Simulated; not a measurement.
System: TlI, space group P4/mmm (No. 123), 2 atoms in the cell, uniaxial (y) strain −1.6%.

```yaml
crystal:
  lattice:
    - [4.18642, 0.00000, 0.00000]
    - [0.00000, 4.12070, 0.00000]
    - [0.00000, 0.00000, 4.18642]
  atoms:
    - { symbol: Tl, position: [0.00000, 0.00000, 0.00000] }
    - { symbol: I, position: [0.50000, 0.50000, 0.50000] }
```

Computed with an electronic-structure code: DFT, PBE, plane waves, PAW, no spin polarisation, 6×6×6 k mesh, 420 eV cutoff, Fermi-Dirac smearing of 0.02 eV.

What does the calculation give for the electronic structure?

There is a gap; over the k points computed it is 1.48 eV (indirect; the smallest direct gap is 1.90 eV). The upper group of valence states starts about 5.7 eV under the valence-band top (which lies at −0.8 eV on this axis), with a gap beneath it; it holds about 8 electrons a cell.

Spin-orbit coupling is left out, which matters for Tl and I.

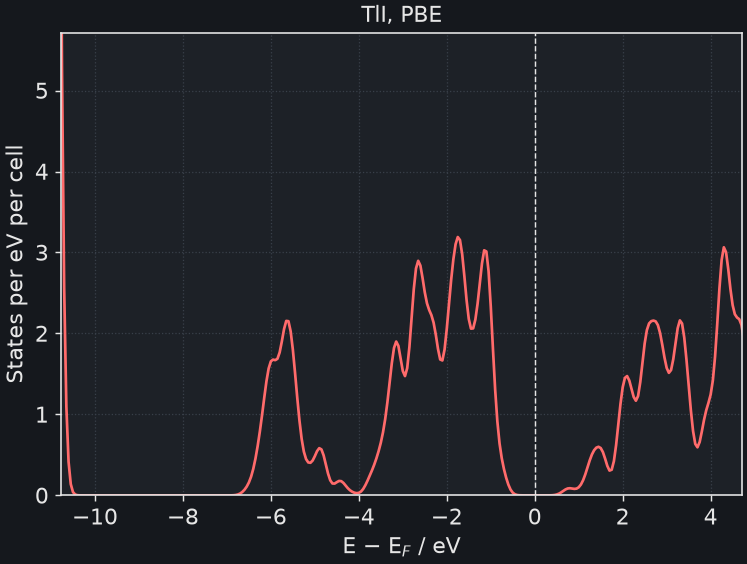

Density of states. Energies are counted from the Fermi level. The curve is built from the levels of the k mesh with Gaussians 0.3 eV wide, which also blur the band edges.

Time and hardware: the PBE single point behind this (2 atoms in its input) took 2.2 s on 4 threads of Arm Neoverse N1, with a peak memory of 0.38 GiB. Launch command: `dft run input.yaml --threads 4 --pin off --max-ram 3686MiB --backend cpu --events-out ev --progress --plain --runs-dir out`. The host was shared, and the program was a development build.
